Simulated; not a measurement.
# EuAgSn: which moments are parallel?

EuAgSn (space group C2/m, No. 12). Collinear spins, LDA+U. Arrows show the moments; their direction in space is only a way to draw them. Other atoms are drawn small. Thin lines mark a cell that repeats in the calculation.

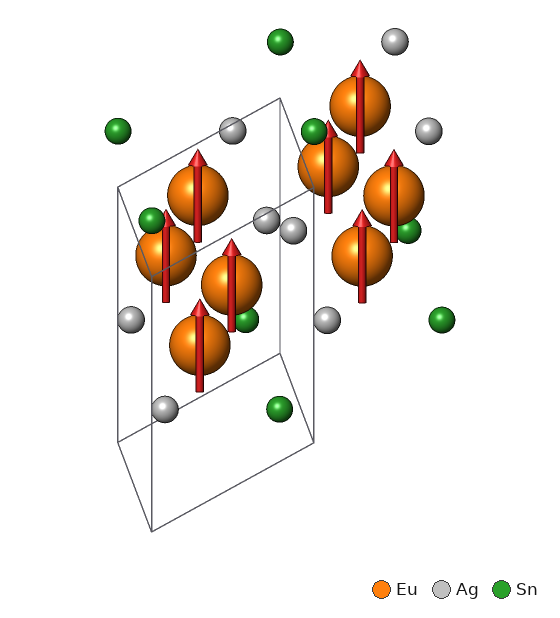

The Eu atoms carry 6.94 μB each, as the program attributes them to the atoms. All Eu moments point the same way: the order is ferromagnetic. Whether this order is the lowest in energy takes runs of other orders to tell.

The run (SCF, LDA+U, spin-polarised, EuAgSn, 6 atoms, k-mesh 12×12×8, cutoff 420 eV) took 7.6 min on 4 threads of Arm Neoverse V1, shared host.
